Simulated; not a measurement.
## Run report: C3H9EuS3 (charge −1), single-point calculation

The run: single-point calculation of C3H9EuS3 (Eu(SMe)3), charge −1, multiplicity 8. Method and program: UKS PBE-D4/def2-TZVP.

The geometry comes from this level: PBE0-D4/def2-SVP.

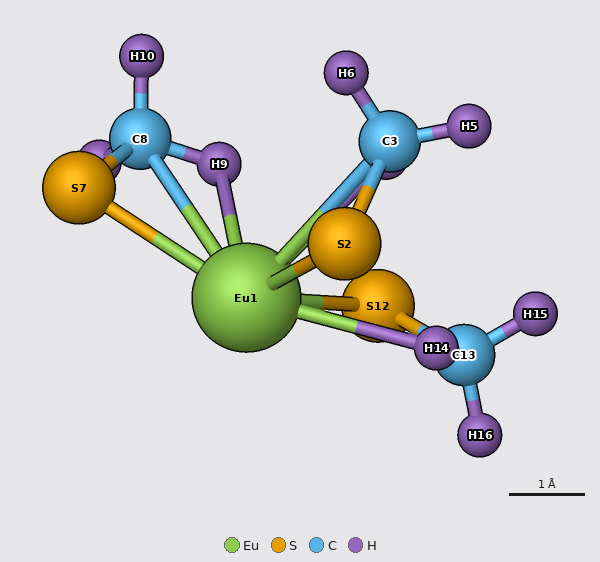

The structure (ball-and-stick view, seen at a tilt; atoms are numbered from 1 in the order of the input). Sticks mark near contacts. Bond lengths as drawn: C–Eu 3.08 to 3.11 Å, C–H 1.10 to 1.12 Å, C–S 1.82 Å, Eu–H 2.63 to 2.64 Å and Eu–S 2.69 to 2.72 Å.

### Summary

```csv
quantity,value
outcome,converged
total energy,−55085.7937 eV
mean-field energy,−55085.2808 eV
dispersion energy,−0.5130 eV
⟨S²⟩,15.762
SCF solution under orbital rotations,stable
HOMO (either spin),0.98 eV
LUMO (either spin),1.61 eV
hardware,"4 threads of Arm Neoverse V2, 23 GiB of memory available, shared host"
wall time,16 s (CPU time 61 s)
peak memory,1 GiB
```

### Notes

The highest filled orbital lies above zero: either the extra electron isn't bound at this level, or the self-interaction error of the functional lifts the level.

### Input
```yaml
crystal:
  periodic: [false, false, false]
  atoms:
    - {symbol: Eu, position_ang: [0.136350, 0.916662, 1.188182]}
    - {symbol: S, position_ang: [2.625003, -0.024963, 0.635882]}
    - {symbol: C, position_ang: [1.831768, -0.578474, -0.905842]}
    - {symbol: H, position_ang: [0.723471, -0.678539, -0.831250]}
    - {symbol: H, position_ang: [2.208210, -1.571313, -1.188755]}
    - {symbol: H, position_ang: [2.050376, 0.124703, -1.722679]}
    - {symbol: S, position_ang: [-0.267776, 3.259881, -0.063311]}
    - {symbol: C, position_ang: [-1.555544, 2.358886, -0.984809]}
    - {symbol: H, position_ang: [-1.596813, 1.265437, -0.776010]}
    - {symbol: H, position_ang: [-1.395630, 2.475669, -2.066539]}
    - {symbol: H, position_ang: [-2.551773, 2.756575, -0.737827]}
    - {symbol: S, position_ang: [-1.665125, -1.062284, 0.849839]}
    - {symbol: C, position_ang: [-0.361278, -2.127754, 1.538987]}
    - {symbol: H, position_ang: [0.638456, -1.630508, 1.621527]}
    - {symbol: H, position_ang: [-0.191716, -3.002918, 0.895491]}
    - {symbol: H, position_ang: [-0.627989, -2.481060, 2.547103]}
basis:
  gaussian: {orbitals: def2-TZVP, initial_orbitals: start.molden}
total_charge: -1
magnetization: {spin_polarized: true, initial_magnetization: 7}
hamiltonian: {xc: pbe, dispersion: d4}
scf: {omitted_lower_state_checks: [starts]}
output: {orbitals: {seedname: orbitals}}
```

Run as:
```bash
dft run in.yaml --threads 4 --pin off --events-out ev --progress --plain --max-ram 6963MiB
```

### The program's output
```
Functional definition: PBE
  name "PBE"
  cite "Perdew, Burke & Ernzerhof, Phys. Rev. Lett. 77, 3865 (1996) doi:10.1103/PhysRevLett.77.3865"
  parent pbe
  parameter kappa = 0.804
  parameter beta = 0.06672455060314922
  exchange = pbe_x(kappa = kappa, mu = beta*pi^2/3)
  correlation = pbe_c(beta = beta)
these checks for a lower state are left out or cut short: starts
basis functions trapped inside cores are left out: 1
2510 factors; their error is unknown
mean field evaluation 1: about -55085.0675 eV, gradient 1.2e1 eV
mean field evaluation 2: about -55085.3243 eV, gradient 6.2e-1 eV
mean field evaluation 4: about -55085.3356 eV, gradient 3.5e-3 eV
mean field evaluation 8: about -55085.2807 eV, gradient 2.4e-5 eV
mean field -55085.28068915 eV, -2024.3467271818 hartree, gradient 3.7e-5 eV, S^2 15.762207; 0 other end points of the search recorded, 0 dependent functions left out
reference -55085.28076921 eV, -2024.3467301242 hartree; 59, 52 occupied and 291, 298 virtual orbitals, 2510 factors
Total energy: -55085.79373642 eV, -2024.3655813213 hartree
Checks for a lower state left out: starts
```

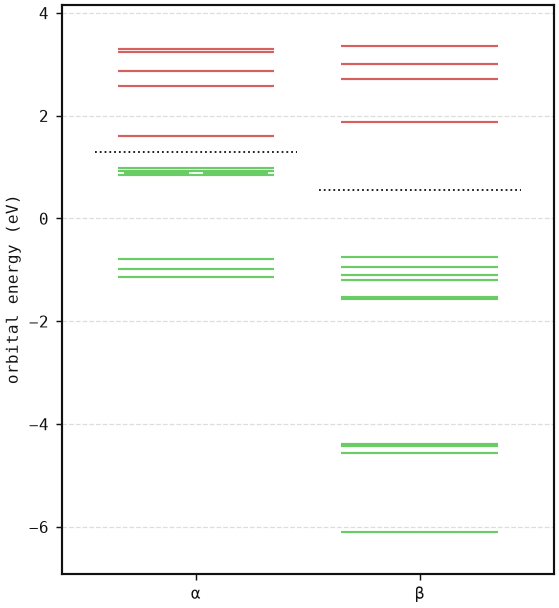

Orbital energies near the frontier for α and β spins; the dotted line parts filled from empty levels, and levels within 0.02 eV of each other stand side by side. α: highest filled 0.98 eV, lowest empty 1.61 eV, 0.63 eV apart; β: highest filled −0.75 eV, lowest empty 1.88 eV, 2.63 eV apart.
